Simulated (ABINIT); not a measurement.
## Phonon calculation, with input and output: CrB2 (part 1 of 3)

System: CrB2 (3 atoms in the cell).
Method: Kohn-Sham DFT of a periodic cell, LDA, PseudoDojo NC SR LDA v0.4.1 standard, spin-polarised (ABINIT 10.8.3).

The structure derives from an entry of the Crystallography Open Database.

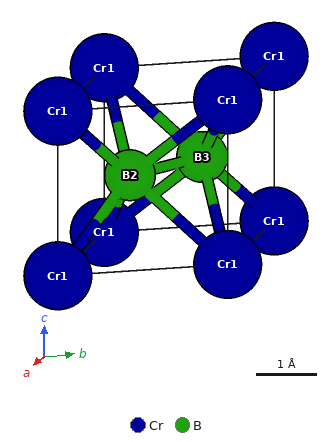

The structure (ball-and-stick view of the cell of the calculation, seen slightly off an axis; atoms are numbered from 1 in the order of the input). An atom can appear more than once, as a periodic image.

Input:
```
ndtset 2

pp_dirpath "./"
pseudos "Cr.upf, B.upf"

acell 2.94627313 2.9462731214 2.85897625 Angstrom
rprim
     1.0000000000     0.0000000000     0.0000000000
    -0.4999999998     0.8660254039     0.0000000000
     0.0000000000     0.0000000000     1.0000000000
ntypat 2
znucl 24 5
natom 3
typat 1 2 2
chkprim 0
chksymtnons 0
tolsym 1.0e-6
xred
            0.0            0.0            0.0
            2/3            1/3            1/2
            1/3            2/3            1/2

ecut 47.0
ecutsm 0.5

ngkpt 8 8 8
nshiftk 1
shiftk 0.0 0.0 0.5

ixc 7

nband 19
occopt 3
tsmear 0.00183747

nsppol 2
spinat
     0.0000000000     0.0000000000     3.0000000000
     0.0000000000     0.0000000000     0.0000000000
     0.0000000000     0.0000000000     0.0000000000

nstep 80

prteig 0
prtebands 0
prtwf 0
prtden 0
prtpot 0

kptopt1 1
tolvrs1 1.0e-15
prtwf1 1
tolwfr1 1.0e-14
nbdbuf1 4
nline1 6

rfphon2 1
rfatpol2 1 3
rfdir2 1 1 1
getwfk2 1
kptopt2 2
nqpt2 1
qpt2 0.0 0.0 0.0
tolvrs2 1.0e-8
```

File mrgddb.in:
```
merged_DDB
CrB2
2
runo_DS1_DDB
runo_DS2_DDB
```

File anaddb.abi:
```
ddb_filepath "merged_DDB"
output_file "anaddb.abo"
outdata_prefix "ana"
asr 2
chneut 0
dipdip 0
dieflag 0
enunit 0
eivec 1
nph1l 1
qph1l 0.0 0.0 0.0 1.0
```

Machine: 4 threads of Intel Xeon (Sapphire Rapids), 32 GiB of memory available, shared host.

Command:
```bash
mpirun --bind-to none -np 4 abinit run.abi > log 2>&1
mrgddb < mrgddb.in > mrgddb.log 2>&1
anaddb anaddb.abi > anaddb.log 2>&1
```

Output:
```
.Version 10.8.3 of ABINIT
 DATASET    1 : space group P6/m m m (#191); Bravais hP (primitive hexag.)
================================================================================
 Values of the parameters that define the memory need for DATASET  1.
     intxc =       0    ionmov =       0      iscf =       7    lmnmax =       6
     lnmax =       6     mgfft =      36  mpssoang =       3    mqgrid =    3001
     natom =       3  nloc_mem =       1    nspden =       2   nspinor =       1
    nsppol =       2      nsym =      24    n1xccc =    2501    ntypat =       2
    occopt =       3   xclevel =       1
       mpw =        2260          nfft =       46656          nkpt =          40
================================================================================
================================================================================

 DATASET    2 : space group P6/m m m (#191); Bravais hP (primitive hexag.)
================================================================================
 Values of the parameters that define the memory need for DATASET  2 (RF).
     intxc =       0      iscf =       7    lmnmax =       6     lnmax =       6
     mgfft =      36  mpssoang =       3    mqgrid =    3001     natom =       3
  nloc_mem =       1    nspden =       2   nspinor =       1    nsppol =       2
      nsym =      24    n1xccc =    2501    ntypat =       2    occopt =       3
   xclevel =       1
      nfft =       46656          nkpt =         256
================================================================================
================================================================================

--------------------------------------------------------------------------------
------------- Echo of variables that govern the present computation ------------
--------------------------------------------------------------------------------
 -outvars: echo values of preprocessed input variables --------
            acell      5.5676493078E+00  5.5676492916E+00  5.4026821130E+00 Bohr
              amu      5.19961000E+01  1.08110000E+01
          chkprim           0
      chksymtnons           0
             ecut      4.70000000E+01 Hartree
           ecutsm      5.00000000E-01 Hartree
           getwfk1          0
           getwfk2          1
              ixc           7
           jdtset        1    2
                       outvar_i_n : Printing only first  50 k-points.
           kptopt1          1
           kptopt2          2
         kptrlatt        8    0    0      0    8    0      0    0    8
          kptrlen      4.32214569E+01
            natom           3
            nband1         19
            nband2         19
           nbdbuf1          4
           nbdbuf2          2
           ndtset           2
            ngfft          36      36      36
             nkpt1         40
             nkpt2        256
            nline1          6
            nline2          4
             nqpt1          0
             nqpt2          1
           nspden           2
           nsppol           2
            nstep          80
             nsym          24
           ntypat           2
                       prtocc : prtvol=0, do not print more k-points.
                       1.000000  1.000000  1.000000  1.000000  1.000000  1.000000
                       1.000000  1.000000  1.000000  1.000000  0.000000  0.000000
                       0.000000  0.000000  0.000000  0.000000  0.000000  0.000000
                       0.000000
                       1.000000  1.000000  1.000000  1.000000  1.000000  1.000000
                       1.000000  1.000000  1.000000  1.000000  0.000000  0.000000
                       0.000000  0.000000  0.000000  0.000000  0.000000  0.000000
                       0.000000
                       1.000000  1.000000  1.000000  1.000000  1.000000  1.000000
                       1.000000  1.000000  1.000000  1.000000  0.000000  0.000000
                       0.000000  0.000000  0.000000  0.000000  0.000000  0.000000
                       0.000000
                       1.000000  1.000000  1.000000  1.000000  1.000000  1.000000
                       1.000000  1.000000  1.000000  1.000000  0.000000  0.000000
                       0.000000  0.000000  0.000000  0.000000  0.000000  0.000000
                       0.000000
                       1.000000  1.000000  1.000000  1.000000  1.000000  1.000000
                       1.000000  1.000000  1.000000  1.000000  0.000000  0.000000
                       0.000000  0.000000  0.000000  0.000000  0.000000  0.000000
                       0.000000
                       1.000000  1.000000  1.000000  1.000000  1.000000  1.000000
                       1.000000  1.000000  1.000000  1.000000  0.000000  0.000000
                       0.000000  0.000000  0.000000  0.000000  0.000000  0.000000
                       0.000000
                       1.000000  1.000000  1.000000  1.000000  1.000000  1.000000
                       1.000000  1.000000  1.000000  1.000000  0.000000  0.000000
                       0.000000  0.000000  0.000000  0.000000  0.000000  0.000000
                       0.000000
                       1.000000  1.000000  1.000000  1.000000  1.000000  1.000000
                       1.000000  1.000000  1.000000  1.000000  0.000000  0.000000
                       0.000000  0.000000  0.000000  0.000000  0.000000  0.000000
                       0.000000
                       1.000000  1.000000  1.000000  1.000000  1.000000  1.000000
                       1.000000  1.000000  1.000000  1.000000  0.000000  0.000000
                       0.000000  0.000000  0.000000  0.000000  0.000000  0.000000
                       0.000000
                       1.000000  1.000000  1.000000  1.000000  1.000000  1.000000
                       1.000000  1.000000  1.000000  1.000000  0.000000  0.000000
                       0.000000  0.000000  0.000000  0.000000  0.000000  0.000000
                       0.000000
                       1.000000  1.000000  1.000000  1.000000  1.000000  1.000000
                       1.000000  1.000000  1.000000  1.000000  0.000000  0.000000
                       0.000000  0.000000  0.000000  0.000000  0.000000  0.000000
                       0.000000
                       1.000000  1.000000  1.000000  1.000000  1.000000  1.000000
                       1.000000  1.000000  1.000000  1.000000  0.000000  0.000000
                       0.000000  0.000000  0.000000  0.000000  0.000000  0.000000
                       0.000000
                       1.000000  1.000000  1.000000  1.000000  1.000000  1.000000
                       1.000000  1.000000  1.000000  1.000000  0.000000  0.000000
                       0.000000  0.000000  0.000000  0.000000  0.000000  0.000000
                       0.000000
                       1.000000  1.000000  1.000000  1.000000  1.000000  1.000000
                       1.000000  1.000000  1.000000  1.000000  0.000000  0.000000
                       0.000000  0.000000  0.000000  0.000000  0.000000  0.000000
                       0.000000
                       1.000000  1.000000  1.000000  1.000000  1.000000  1.000000
                       1.000000  1.000000  1.000000  1.000000  0.000000  0.000000
                       0.000000  0.000000  0.000000  0.000000  0.000000  0.000000
                       0.000000
                       1.000000  1.000000  1.000000  1.000000  1.000000  1.000000
                       1.000000  1.000000  1.000000  1.000000  0.000000  0.000000
                       0.000000  0.000000  0.000000  0.000000  0.000000  0.000000
                       0.000000
                       1.000000  1.000000  1.000000  1.000000  1.000000  1.000000
                       1.000000  1.000000  1.000000  1.000000  0.000000  0.000000
                       0.000000  0.000000  0.000000  0.000000  0.000000  0.000000
                       0.000000
                       1.000000  1.000000  1.000000  1.000000  1.000000  1.000000
                       1.000000  1.000000  1.000000  1.000000  0.000000  0.000000
                       0.000000  0.000000  0.000000  0.000000  0.000000  0.000000
                       0.000000
                       1.000000  1.000000  1.000000  1.000000  1.000000  1.000000
                       1.000000  1.000000  1.000000  1.000000  0.000000  0.000000
                       0.000000  0.000000  0.000000  0.000000  0.000000  0.000000
                       0.000000
                       1.000000  1.000000  1.000000  1.000000  1.000000  1.000000
                       1.000000  1.000000  1.000000  1.000000  0.000000  0.000000
                       0.000000  0.000000  0.000000  0.000000  0.000000  0.000000
                       0.000000
                       1.000000  1.000000  1.000000  1.000000  1.000000  1.000000
                       1.000000  1.000000  1.000000  1.000000  0.000000  0.000000
                       0.000000  0.000000  0.000000  0.000000  0.000000  0.000000
                       0.000000
                       1.000000  1.000000  1.000000  1.000000  1.000000  1.000000
                       1.000000  1.000000  1.000000  1.000000  0.000000  0.000000
                       0.000000  0.000000  0.000000  0.000000  0.000000  0.000000
                       0.000000
                       1.000000  1.000000  1.000000  1.000000  1.000000  1.000000
                       1.000000  1.000000  1.000000  1.000000  0.000000  0.000000
                       0.000000  0.000000  0.000000  0.000000  0.000000  0.000000
                       0.000000
                       1.000000  1.000000  1.000000  1.000000  1.000000  1.000000
                       1.000000  1.000000  1.000000  1.000000  0.000000  0.000000
                       0.000000  0.000000  0.000000  0.000000  0.000000  0.000000
                       0.000000
                       1.000000  1.000000  1.000000  1.000000  1.000000  1.000000
                       1.000000  1.000000  1.000000  1.000000  0.000000  0.000000
                       0.000000  0.000000  0.000000  0.000000  0.000000  0.000000
                       0.000000
                       1.000000  1.000000  1.000000  1.000000  1.000000  1.000000
                       1.000000  1.000000  1.000000  1.000000  0.000000  0.000000
                       0.000000  0.000000  0.000000  0.000000  0.000000  0.000000
                       0.000000
                       1.000000  1.000000  1.000000  1.000000  1.000000  1.000000
                       1.000000  1.000000  1.000000  1.000000  0.000000  0.000000
                       0.000000  0.000000  0.000000  0.000000  0.000000  0.000000
                       0.000000
                       1.000000  1.000000  1.000000  1.000000  1.000000  1.000000
                       1.000000  1.000000  1.000000  1.000000  0.000000  0.000000
                       0.000000  0.000000  0.000000  0.000000  0.000000  0.000000
                       0.000000
                       1.000000  1.000000  1.000000  1.000000  1.000000  1.000000
                       1.000000  1.000000  1.000000  1.000000  0.000000  0.000000
                       0.000000  0.000000  0.000000  0.000000  0.000000  0.000000
                       0.000000
                       1.000000  1.000000  1.000000  1.000000  1.000000  1.000000
                       1.000000  1.000000  1.000000  1.000000  0.000000  0.000000
                       0.000000  0.000000  0.000000  0.000000  0.000000  0.000000
                       0.000000
                       1.000000  1.000000  1.000000  1.000000  1.000000  1.000000
                       1.000000  1.000000  1.000000  1.000000  0.000000  0.000000
                       0.000000  0.000000  0.000000  0.000000  0.000000  0.000000
                       0.000000
                       1.000000  1.000000  1.000000  1.000000  1.000000  1.000000
                       1.000000  1.000000  1.000000  1.000000  0.000000  0.000000
                       0.000000  0.000000  0.000000  0.000000  0.000000  0.000000
                       0.000000
                       1.000000  1.000000  1.000000  1.000000  1.000000  1.000000
                       1.000000  1.000000  1.000000  1.000000  0.000000  0.000000
                       0.000000  0.000000  0.000000  0.000000  0.000000  0.000000
                       0.000000
                       1.000000  1.000000  1.000000  1.000000  1.000000  1.000000
                       1.000000  1.000000  1.000000  1.000000  0.000000  0.000000
                       0.000000  0.000000  0.000000  0.000000  0.000000  0.000000
                       0.000000
                       1.000000  1.000000  1.000000  1.000000  1.000000  1.000000
                       1.000000  1.000000  1.000000  1.000000  0.000000  0.000000
                       0.000000  0.000000  0.000000  0.000000  0.000000  0.000000
                       0.000000
                       1.000000  1.000000  1.000000  1.000000  1.000000  1.000000
                       1.000000  1.000000  1.000000  1.000000  0.000000  0.000000
                       0.000000  0.000000  0.000000  0.000000  0.000000  0.000000
                       0.000000
                       1.000000  1.000000  1.000000  1.000000  1.000000  1.000000
                       1.000000  1.000000  1.000000  1.000000  0.000000  0.000000
                       0.000000  0.000000  0.000000  0.000000  0.000000  0.000000
                       0.000000
                       1.000000  1.000000  1.000000  1.000000  1.000000  1.000000
                       1.000000  1.000000  1.000000  1.000000  0.000000  0.000000
                       0.000000  0.000000  0.000000  0.000000  0.000000  0.000000
                       0.000000
                       1.000000  1.000000  1.000000  1.000000  1.000000  1.000000
                       1.000000  1.000000  1.000000  1.000000  0.000000  0.000000
                       0.000000  0.000000  0.000000  0.000000  0.000000  0.000000
                       0.000000
                       1.000000  1.000000  1.000000  1.000000  1.000000  1.000000
                       1.000000  1.000000  1.000000  1.000000  0.000000  0.000000
                       0.000000  0.000000  0.000000  0.000000  0.000000  0.000000
                       0.000000
                       1.000000  1.000000  1.000000  1.000000  1.000000  1.000000
                       1.000000  1.000000  1.000000  1.000000  0.000000  0.000000
                       0.000000  0.000000  0.000000  0.000000  0.000000  0.000000
                       0.000000
                       1.000000  1.000000  1.000000  1.000000  1.000000  1.000000
                       1.000000  1.000000  1.000000  1.000000  0.000000  0.000000
                       0.000000  0.000000  0.000000  0.000000  0.000000  0.000000
                       0.000000
                       1.000000  1.000000  1.000000  1.000000  1.000000  1.000000
                       1.000000  1.000000  1.000000  1.000000  0.000000  0.000000
                       0.000000  0.000000  0.000000  0.000000  0.000000  0.000000
                       0.000000
                       1.000000  1.000000  1.000000  1.000000  1.000000  1.000000
                       1.000000  1.000000  1.000000  1.000000  0.000000  0.000000
                       0.000000  0.000000  0.000000  0.000000  0.000000  0.000000
                       0.000000
                       1.000000  1.000000  1.000000  1.000000  1.000000  1.000000
                       1.000000  1.000000  1.000000  1.000000  0.000000  0.000000
                       0.000000  0.000000  0.000000  0.000000  0.000000  0.000000
                       0.000000
                       1.000000  1.000000  1.000000  1.000000  1.000000  1.000000
                       1.000000  1.000000  1.000000  1.000000  0.000000  0.000000
                       0.000000  0.000000  0.000000  0.000000  0.000000  0.000000
                       0.000000
                       1.000000  1.000000  1.000000  1.000000  1.000000  1.000000
```

The LDA phonon run behind this needed 4.3 min of wall time on 4 MPI ranks of Intel Xeon Platinum 8488C (Sapphire Rapids). The machine was shared with other jobs, which can slow a run.
